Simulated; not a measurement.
# A series of single points on BN

System: BN (Imm2, 2 atoms in the cell).
Method: DFT PBE, scalar-relativistic, plane waves, PAW, PAW set soft_1, no spin polarisation.

The 7 runs differ only in the geometry, by a strain of the cell at fixed fractional positions. Against run 4, the strain is εxx = η and εzz = η. The structure derives from a Materials Project entry.

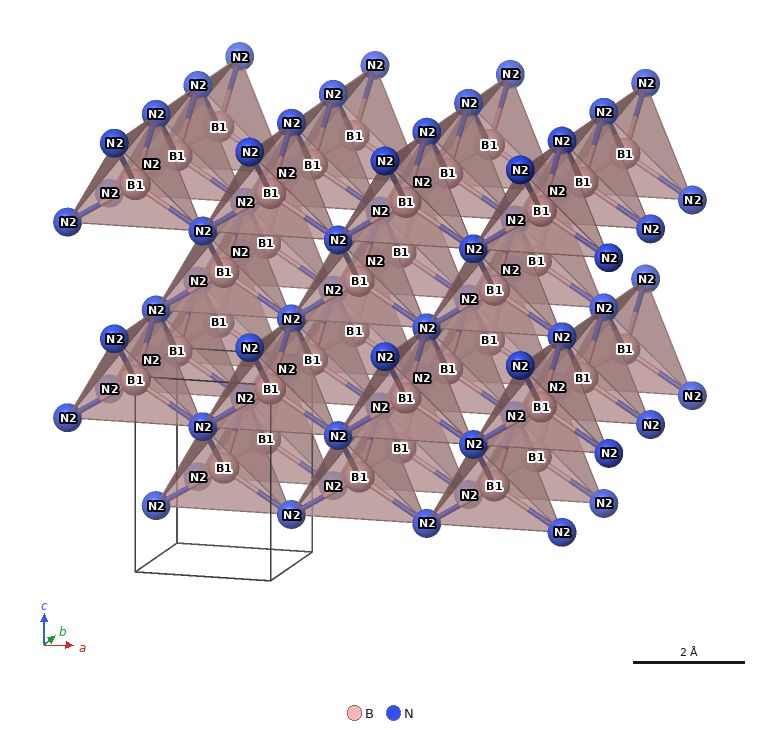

Figure 1. The structure of run 4 (polyhedral view of the cell 2 times as large as that of the calculation, set on its symmetry axes, repeated 3 × 2 × 2, seen slightly off an axis; polyhedra are completed across the faces of the cell; atoms are numbered from 1 in the order of the input).

### Input of run 4
```yaml
crystal:
  lattice:
    - [0.0, 1.812081026, 1.812081026]
    - [1.812081026, 0.0, 1.812081026]
    - [1.812081026, 1.812081026, 0.0]
  atoms:
    - { symbol: B, position: [0.0198666613, -0.0198666613, -0.0198666613] }
    - { symbol: "N", position: [0.7346677655, 0.7653322345, 0.7653322345] }
basis:
  ecutwfc: 520.0
kpoints:
  mp_grid: { grid: [12, 12, 12] }
hamiltonian:
  xc: pbe
  pseudopotentials: { kind: paw, paw: { folder: soft_1 } }
scf:
  occupations: { method: gaussian, width: 0.05 }
output:
  forces: true
  stress: true
  eigenvalues: true
```

Command:
```bash
dft run input.yaml --threads 1 --pin off --max-ram 2048MiB --backend cpu --events-out ev --progress --plain --runs-dir out
```

Run 5 differs from it as follows:
```diff
-    - [0.0, 1.812081026, 1.812081026]
-    - [1.812081026, 0.0, 1.812081026]
-    - [1.812081026, 1.812081026, 0.0]
+    - [0.0, 1.812081026, 1.8361817036]
+    - [1.8361817036, 0.0, 1.8361817036]
+    - [1.8361817036, 1.812081026, 0.0]
```

### Results, with one run withheld

| run | strain parameter η (%) | free energy per atom, from the lowest run given (meV) | pressure (GPa) | gap on the mesh (eV) |
| --- | --- | --- | --- | --- |
| 1 | −4.0000 | 73.49 | 40.40 | 3.18 |
| 2 | −2.6700 | 34.82 | 27.20 | 3.23 |
| 3 | −1.3300 | 10.58 | 15.25 | 3.29 |
| 4 | 0.0000 | 0.00 | 4.61 | 3.33 |
| 5 | 1.3300 | ? | ? | ? |
| 6 | 2.6700 | 15.12 | −13.53 | 2.99 |
| 7 | 4.0000 | 38.87 | −21.15 | 2.84 |

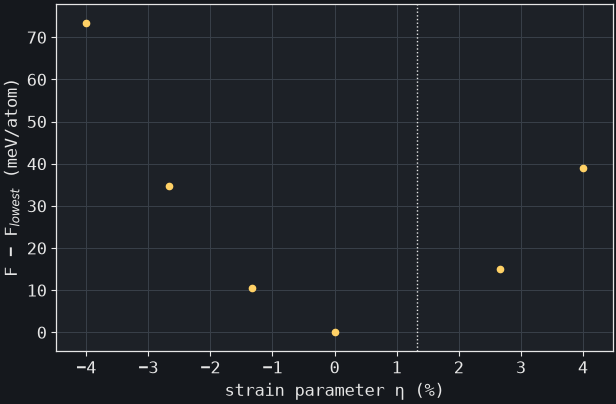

Figure 2. Free energy per atom of the runs given; the dotted line marks run 5.

Estimate the energy of run 5 from the others.

A cubic polynomial in the coordinate, fitted to the 6 runs given, misses them by at most 0.04 meV per atom. With x = η + 0.2217, it reads F = 0.84366 − 4.7458 x + 3.5602 x² − 0.071848 x³ (meV per atom). At run 5 it gives 1.78 meV per atom, and the run itself gives 1.79. The fit has its minimum at η = 0.4588 %. The gap on the mesh lies between 2.84 eV (run 7) and 3.33 eV (run 4); run 5 has 3.16 eV. These are gaps of this functional on this mesh, which can miss the band edges; they aren't the measured gap.

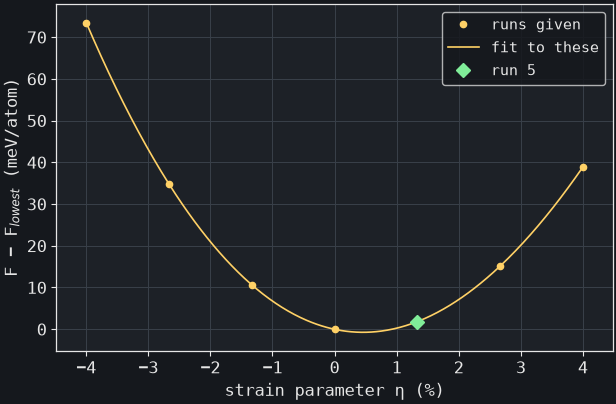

Figure 3. The fit and the withheld run.

### Output, shortened to warnings, some set-up lines, iterations and results (run 5)
```
Basis set: ecut = 520 eV, 331 PW (Γ), exchange–correlation on 40×40×40 points (8 copies of the dense FFT grid, shifted against one another)
Symmetry: 2 space group operations
k-points: 476 of 1728 (time reversal used)
Initial density: superposition of atomic densities (chi_scale 0.1, normalization cell, long waves kept (reshape's long-wave potential 0.00 eV rms))
[...]
SCF iter   1: F=—  HF=-542.736477 eV  |F-HF|=—  |Δ(HF+E_count)|=         —  Δρ=1.43e-1  dr2=2.04e0  ethr=3.10e-3  ⟨swp⟩=4.3  Hψ=24376  notcnv=0
SCF iter   2: F=—  HF=-542.149675 eV  |F-HF|=—  |Δ(HF+E_count)|=   5.87e-1  Δρ=6.47e-2  dr2=2.80e-1  ethr=3.10e-3  ⟨swp⟩=2.0  Hψ=11349  notcnv=0
SCF iter   3: F=—  HF=-542.094305 eV  |F-HF|=—  |Δ(HF+E_count)|=   5.54e-2  Δρ=2.37e-2  dr2=4.01e-2  ethr=3.10e-3  ⟨swp⟩=3.0  Hψ=7158  notcnv=0
SCF iter   4: F=—  HF=-542.091007 eV  |F-HF|=—  |Δ(HF+E_count)|=   3.30e-3  Δρ=5.94e-3  dr2=2.41e-3  ethr=5.02e-4  ⟨swp⟩=2.0  Hψ=5710  notcnv=0
SCF iter   5: F=—  HF=-542.091259 eV  |F-HF|=—  |Δ(HF+E_count)|=   2.52e-4  Δρ=6.99e-4  dr2=2.52e-5  ethr=3.01e-5  ⟨swp⟩=2.1  Hψ=5730  notcnv=0
SCF iter   6: F=—  HF=-542.091275 eV  |F-HF|=—  |Δ(HF+E_count)|=   1.56e-5  Δρ=4.76e-5  dr2=2.12e-7  ethr=3.15e-7  ⟨swp⟩=2.1  Hψ=5738  notcnv=0
SCF iter   7: F=-542.091275 eV  HF=-542.091275 eV  |F-HF|=3.58e-10  |Δ(HF+E_count)|=   2.34e-8  Δρ=3.88e-6  dr2=1.28e-9  ethr=1.25e-9  ⟨swp⟩=5.0  Hψ=19203  notcnv=0
SCF 1 converged in 7 iterations: F = -542.091275 eV  dr2 = 1.28e-9
SCF converged after 7 iterations
Free energy (F): -542.091275 eV
Harris-Foulkes:  -542.091275 eV  (|F-HF|=3.58e-10)
Internal energy: -542.091275 eV  (E = F + TS)
E sigma→0 (E₀):  -542.091275 eV
Fermi energy:    13.138422 eV
--- Per-component energies (eV) ---
  E_band       = 23.285448
  E_kinetic    = 181.874895
  E_local      = -163.450892  (includes V_loc(G=0)·N_el)
  E_nonlocal   = 42.270243
  E_hartree    = 50.246215
  E_xc         = -92.739041
  E_vxc        = -114.641892  (∫ρ·V_xc dr)
  E_paw        = -206.561329  (= ΣΔE_a)
  E_vpaw       = -23.258922  (= ΣTr[D̂ρ^β])
  E_aug_tail   = -0.000031  (compensation charges beyond the density's cutoff)
  E_ewald      = -353.731335
  E_smearing   = -0.000000  (= −TS)
  E_closure    = -0.000000  (closes the sum)
  Σ components = -542.091275   (vs F -542.091275, Δ=0.00e0)
--- Forces (eV/Å), atoms counted from 1 ---
  atom   1  B      2.73841404     0.00000000     0.00000000
  atom   2  N     -2.73842664     0.00000000     0.00000000
  max |Σ_I F_I| component: 1.26e-5 eV/Å
--- Stress (GPa, compression-positive) ---
       -8.322228       0.000000       0.000000
        0.000000       0.489880       0.169482
        0.000000       0.169484      -6.951797
  P = ⅓ Tr σ = -4.9280 GPa (-49.280 kbar)
```

Run times: 7 timed runs behind this (PBE single point; inputs of 2 atoms) took 4.6 to 8.7 s of wall time each (median 8 s), on one thread of Arm Neoverse V1. The hosts were shared, and the program was a development build.
